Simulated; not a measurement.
## YbSb (Fm-3m): heat capacity C_V against temperature, fitted and tested on a withheld row

System: YbSb (Fm-3m), 1 Yb and 1 Sb in the cell. Cell as run: a = 4.317, b = 4.317, c = 4.317 Å, angles 60.0, 60.0, 60.0°, 2 atoms. From the study “YbSb (Fm-3m): from the cell to its phonons”.

Method: DFT PBEsol, scalar-relativistic, plane waves, PAW. Settings shared by all rows: cutoff 420 eV, 12×12×12 k-mesh, 4×4×4 q-mesh, Methfessel-Paxton occupations, smearing width 0.2 eV. The program's warnings: eigensolver not converged. The phonon runs are without spin polarisation, although the cell has an odd electron count. The 4f shell is treated without a U, so valence and screening may be off. Spin-orbit coupling is left out, which can matter for the heavy elements here. A phonon run warned that its eigensolver left some bands unconverged in a pass. These are harmonic frequencies at zero temperature: anharmonic shifts, linewidths and thermal expansion are left out.

Harmonic thermodynamic functions per atom, from the density of states. Interpolated from a 4×4×4 q mesh.

Computed values, one withheld:

```csv
temperature (K),heat capacity C_V (J/mol-atom/K)
0,0.00
50,14.29
100,21.19
200,23.90
300,24.47
400,24.67
500,?
600,24.82
700,24.85
800,24.88
900,24.89
1000,24.90
```

Q: Choose a law, fit it, and give the withheld heat capacity C_V (temperature = 500 K).

**Law.** At high temperature the harmonic heat capacity approaches 3R as C_V = 3R (1 − Θ²/20T² + b/T⁴), a parabola in 1/T², with Θ the second-moment Debye temperature. Only rows above 0.85 × 3R are used. In symbols, C_V = c0 + c1 w + c2 w², w = 10⁴/T², with heat capacity C_V in J/mol-atom/K.

**Fit.** Least squares on 8 rows gives c0 = 24.943, c1 = -4.3714 and c2 = 0.80345.

```csv
temperature (K),w,computed,fit,computed − fit
200,0.25,23.90,23.900,0.000
300,0.11111,24.47,24.467,0.003
400,0.0625,24.67,24.673,-0.003
600,0.027778,24.82,24.822,-0.002
700,0.020408,24.85,24.854,-0.004
800,0.015625,24.88,24.875,0.005
900,0.012346,24.89,24.889,0.001
1000,0.01,24.90,24.899,0.001
```

The intercept, 24.94, stands against 3R = 24.94 J/(mol K). From the linear term, Θ = √(−20 × 10⁴ c1 / c0) = 187 K.

**Prediction.** At temperature = 500 K, w = 0.04, so the law predicts 24.769 J/mol-atom/K. The computed value is 24.77 J/mol-atom/K, within one unit of its last digit of the prediction. The row lies between fitted rows, so this is an interpolation. The miss is of the size of the rounding of the printed values.

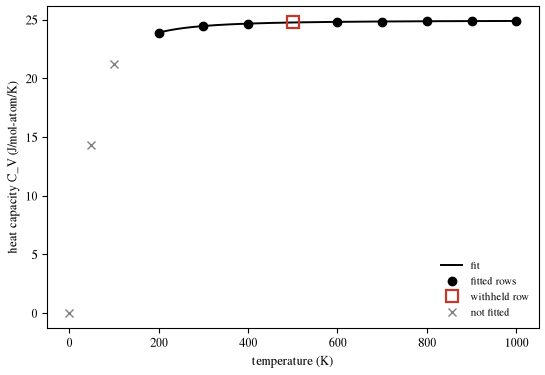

The rows, the fitted law and the withheld row.

The run (DFPT phonons, PBEsol, YbSb, 2 atoms, k-mesh 12×12×12, cutoff 420 eV, q-mesh 4×4×4) took 7 min on 4 threads of Intel Xeon Platinum 8488C (Sapphire Rapids), shared host.

[Logs are printed without paths, hosts, clocks, repeated set-up lines and the standing remarks that a program may print on its own settings, such as how far it seeks lower states.]

[Hosts, paths, dates, database ids (printed as entryN), source tags and the programs' standing remarks are cut or masked in the printed files.]
